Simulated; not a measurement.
# SnO: single-point calculation

The run: single-point calculation of SnO (P4/nmm, 4 atoms in the cell). Method and program: DFT PBE, scalar-relativistic, plane waves, PAW; levels and slopes on a dense k mesh at the converged density, no spin polarisation.

The structure derives from an entry of the Crystallography Open Database. Figures and captions count atoms from 1; the log counts them from 0 in places.

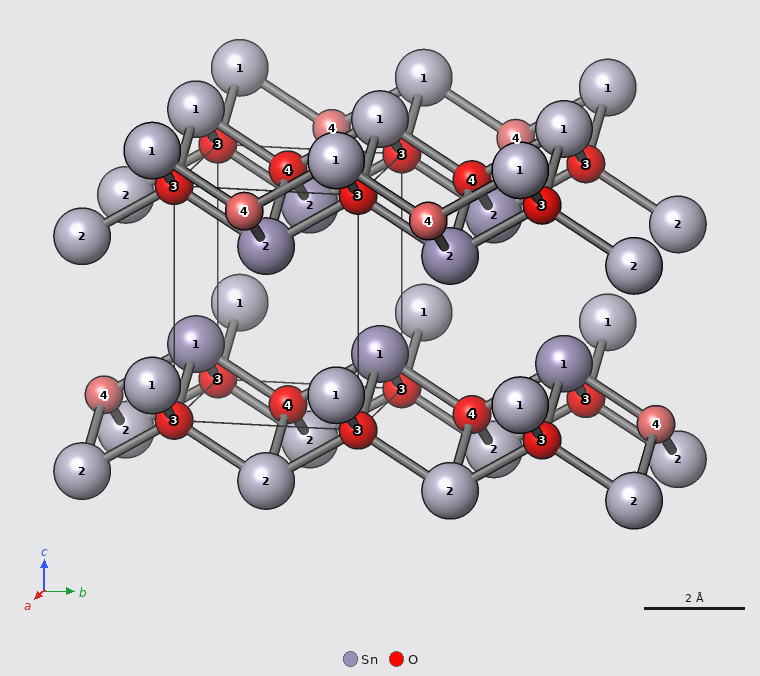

The structure as given in the input (ball-and-stick view of the cell of the calculation, repeated 1 × 2 × 1, seen slightly off an axis; neighbours outside the cell are drawn fainter; atoms are numbered from 1 in the order of the input).

## Input file
```yaml
crystal:
  lattice:
    - [3.7986, 0.0, 0.0]
    - [0.0, 3.7986, 0.0]
    - [0.0, 0.0, 4.8408]
  atoms:
    - { symbol: Sn, position: [0.5, 0.0, 0.2369] }
    - { symbol: Sn, position: [0.0, 0.5, 0.7631] }
    - { symbol: O, position: [0.0, 0.0, 0.0] }
    - { symbol: O, position: [0.5, 0.5, 0.0] }
basis:
  ecutwfc: 420
kpoints:
  mp_grid: { grid: [10, 10, 8] }
hamiltonian:
  xc: pbe
scf:
  occupations: { method: gaussian, width: 0.05 }
output:
  forces: true
  eigenvalues: true
  eigenstates:
    nscf_kmesh: { grid: [26, 26, 20] }
    top_band: c6
    de_dk: true
    localisation: true
  stress: true
checkpoint:
  write: ck
  compress: false
  write_wavefunctions: false
  write_every: 100000
```

Machine: 2 threads of AMD EPYC (Zen 3), 64 GiB of memory available, shared host.

Command:
```bash
dft run input.yaml --threads 2 --pin off --max-ram 5120MiB --backend cpu --events-out ev --progress --plain --runs-dir out
```

## Log
```
Engine: dft, x86_64-unknown-linux-gnu
Pseudopotentials: kind: paw
Pseudopotential: Sn, paw, valence charge 14, recommended cutoff 420 eV (normal), Sn.paw
Pseudopotential: O, paw, valence charge 6, recommended cutoff 420 eV (normal), O.paw
Functional definition: PBE
  parameter kappa = 0.804
  parameter beta = 0.06672455060314922
  exchange = pbe_x(kappa = kappa, mu = beta*pi^2/3)
  correlation = pbe_c(beta = beta)
Crystal: 4 atoms, lattice volume = 69.850 Å³
Basis set: ecut = 420 eV, 1361 PW (Γ), exchange–correlation on 54×54×72 points (8 copies of the dense FFT grid, shifted against one another)
Bands: 24, of which v1, the nominal top of the filled ones, is band 20 counted from 1 (19 counted from 0)
Symmetry: 16 space group operations
Space group: P4/nmm (ITA 129), of the structure as read, at distance tolerance 4.1e-5 Å
k-points: 105 of 800
Non-local potential: Sn, projectors of the file, l = 0: 2, l = 1: 2, l = 2: 2, l = 3: 2
Non-local potential: O, projectors of the file, l = 0: 2, l = 1: 2, l = 2: 1
PAW form: soft (Blöchl's): semilocal exchange-correlation on the pseudo side does not see the compensation charge
PAW one-centre angular grid: Sn, 590 points (default); XC on 64 Gauss nodes
PAW one-centre angular grid: O, 110 points (default); XC on 64 Gauss nodes
Initial density: superposition of atomic densities (neutral atoms: chi_scale 0, normalization atom), corrected by the library's trained network
Initial wavefunctions: pseudopotential atomic-orbital guess
Functional: x = pbe(κ = 0.804, μ = 0.2195149727645171), c = pbe(β = 0.06672455060314922)
SCF iter   1: F=—  HF=-13183.345465 eV  |F-HF|=—  |Δ(HF+E_count)|=         —  Δρ=1.54e-3  dr2=1.12e-3  ethr=1.77e-3  ⟨swp⟩=6.0  Hψ=11684  notcnv=0
preconditioner: auto → Resta (q_TF=auto, 2.486 Å⁻¹)  ε∞=3.4  [insulator: Δε(μ)=0.065 eV  Ē_g=18.170 eV  σ=0.050 eV  W_gap=0.61  n_scr=18 (ndim 8)  ℏωp=28.1 eV  f_vac=0.019  D(μ)=0.13/eV (n_scr^D=0)  ε∞_Penn≈3.4]
SCF iter   2: F=—  HF=-13183.345333 eV  |F-HF|=—  |Δ(HF+E_count)|=   1.32e-4  Δρ=9.23e-4  dr2=3.66e-4  ethr=2.80e-6  ⟨swp⟩=2.1  Hψ=5565  notcnv=0
SCF iter   3: F=—  HF=-13183.345694 eV  |F-HF|=—  |Δ(HF+E_count)|=   3.61e-4  Δρ=2.38e-4  dr2=2.86e-5  ethr=9.15e-7  ⟨swp⟩=2.0  Hψ=4438  notcnv=0
SCF iter   4: F=—  HF=-13183.345695 eV  |F-HF|=—  |Δ(HF+E_count)|=   2.45e-7  Δρ=7.73e-5  dr2=4.47e-6  ethr=7.14e-8  ⟨swp⟩=2.0  Hψ=4618  notcnv=0
SCF iter   5: F=—  HF=-13183.345698 eV  |F-HF|=—  |Δ(HF+E_count)|=   2.94e-6  Δρ=7.81e-5  dr2=3.92e-6  ethr=1.12e-8  ⟨swp⟩=2.0  Hψ=4622  notcnv=0
SCF iter   6: F=—  HF=-13183.345698 eV  |F-HF|=—  |Δ(HF+E_count)|=   5.74e-7  Δρ=1.31e-5  dr2=1.28e-7  ethr=9.81e-9  ⟨swp⟩=2.0  Hψ=3439  notcnv=0
SCF iter   7: F=—  HF=-13183.345698 eV  |F-HF|=—  |Δ(HF+E_count)|=   1.34e-7  Δρ=3.83e-6  dr2=1.27e-8  ethr=3.19e-10  ⟨swp⟩=2.0  Hψ=4517  notcnv=0
SCF iter   8: F=—  HF=-13183.345698 eV  |F-HF|=—  |Δ(HF+E_count)|=   9.20e-9  Δρ=5.07e-7  dr2=2.05e-10  ethr=3.17e-11  ⟨swp⟩=3.0  Hψ=4630  notcnv=0
SCF iter   9: F=—  HF=-13183.345698 eV  |F-HF|=—  |Δ(HF+E_count)|=  4.09e-10  Δρ=1.32e-7  dr2=1.21e-11  ethr=1.00e-12  ⟨swp⟩=2.0  Hψ=3357  notcnv=0
SCF iter  10: F=-13183.345698 eV  HF=-13183.345698 eV  |F-HF|=3.64e-12  |Δ(HF+E_count)|=  1.64e-11  Δρ=5.06e-8  dr2=1.99e-12  ethr=1.00e-12  ⟨swp⟩=6.1  Hψ=10731  notcnv=0
SCF 1 converged in 10 iterations: F = -13183.345698 eV  dr2 = 1.99e-12
  greatest PAW one-centre occupation: 0.994 electrons in one spin orbital (limit 2), on the Sn atom at site 1 (counted from 0), in its partial waves of l = 2
```

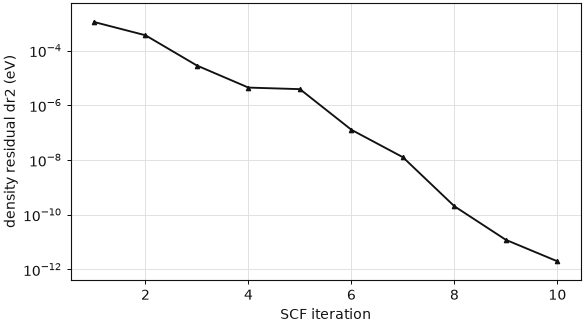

Convergence of the self-consistent field: density residual dr2 against the SCF iteration. The residual falls at every step.

```
NSCF: frozen V_eff on 1155 k-points
SCF converged after 10 iterations
Free energy (F): -13183.345698 eV
Harris-Foulkes:  -13183.345698 eV  (|F-HF|=3.64e-12)
Internal energy: -13183.345520 eV  (E = F + TS)
E sigma→0 (E₀):  -13183.345609 eV
Entropy (-TS):   -0.000178 eV (-0.045 meV/atom)
Fermi energy:    10.125827 eV
--- Per-component energies (eV) ---
  E_band       = -183.024508
  E_kinetic    = 725.326180
  E_local      = -2674.884154  (includes V_loc(G=0)·N_el)
  E_nonlocal   = 32.264069
  E_hartree    = 1448.975393
  E_xc         = -913.301438
  E_vxc        = -381.115813  (∫ρ·V_xc dr)
  E_paw        = -8589.424781  (= ΣΔE_a)
  E_vpaw       = -782.570422  (= ΣTr[D̂ρ^β])
  E_aug_tail   = 0.004835  (compensation charges beyond the density's cutoff)
  E_ewald      = -3212.305623
  E_smearing   = -0.000178  (= −TS)
  E_closure    = -0.000000  (closes the sum)
  Σ components = -13183.345698   (vs F -13183.345698, Δ=0.00e0)
--- Forces (eV/Å), atoms counted from 1 ---
  atom   1  Sn     0.00000000     0.00000000     0.50101823
  atom   2  Sn     0.00000000     0.00000000    -0.50101823
  atom   3  O      0.00000000     0.00000000     0.00000000
  atom   4  O      0.00000000     0.00000000     0.00000000
  max |Σ_I F_I| component: 1.11e-16 eV/Å
--- Stress (GPa, compression-positive) ---
        5.210250       0.000000       0.000000
        0.000000       5.210250       0.000000
        0.000000       0.000000       4.026201
  P = ⅓ Tr σ = 4.8156 GPa (48.156 kbar)
--- Band table (eV; the first three rows and the last of 105) ---
  k-point 0: bands = ["-12.0098", "-11.5518", "-11.5480", "-11.5480", "-11.5069", "-11.4916", "-11.4502", "-11.4429", "-11.4180", "-11.4180", "-10.2653", "-7.5604", "2.3418", "3.3455", "3.7108", "3.7108", "6.5225", "6.8250", "6.8250", "10.0835", "12.1978", "14.4225", "14.7629", "14.7629"]
  k-point 1: bands = ["-12.0074", "-11.5542", "-11.5444", "-11.5444", "-11.5052", "-11.4898", "-11.4520", "-11.4448", "-11.4220", "-11.4220", "-10.2599", "-7.5605", "1.8891", "3.7265", "3.7265", "3.9577", "6.5119", "6.8230", "6.8230", "9.9444", "12.0002", "14.2612", "14.2612", "14.5013"]
  k-point 2: bands = ["-12.0016", "-11.5601", "-11.5347", "-11.5347", "-11.5003", "-11.4845", "-11.4568", "-11.4500", "-11.4328", "-11.4328", "-10.2466", "-7.5608", "1.3240", "3.7658", "3.7658", "4.9938", "6.4886", "6.8176", "6.8176", "9.4317", "11.7677", "13.6195", "13.6195", "14.3398"]
  k-point 104: bands = ["-11.9193", "-11.9193", "-11.5172", "-11.5172", "-11.4864", "-11.4864", "-11.4508", "-11.4508", "-11.4149", "-11.4149", "-8.4625", "-8.4625", "1.0030", "1.0030", "4.4007", "4.4007", "7.3626", "7.3626", "7.4907", "7.4907", "12.3948", "12.3948", "14.1079", "14.1079"]
--- Fermi surface from the table of eigenstates not read: on its mesh, or on one of the eight of every second point, the electrons fill whole bands (an insulator's do; a metal wants a denser output.eigenstates.nscf_kmesh) ---
```

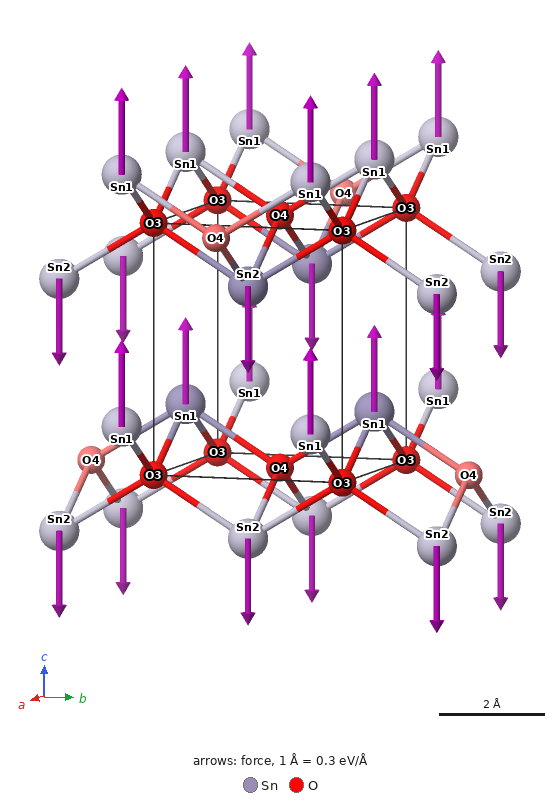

Forces on the atoms as pink arrows (ball-and-stick view of the cell of the calculation, seen slightly off an axis; neighbours outside the cell are drawn fainter; atoms are numbered from 1 in the order of the input). The largest act on Sn1, Sn2 (0.50 eV/Å). The geometry is not a stationary point of this energy.

## Summary

| quantity | value |
| --- | --- |
| outcome | converged |
| space group (tolerance 0.01 Å) | P4/nmm (129) |
| electrons treated | 40 |
| free energy | −13183.3457 eV |
| Fermi energy | 10.126 eV |
| band gap | 0.05 eV |
| pressure | 4.82 GPa |
| largest force (length of the vector) | 0.501 eV/Å |
| wall time | 35 s (CPU time 69 s) |
| peak memory | 1.2 GiB |
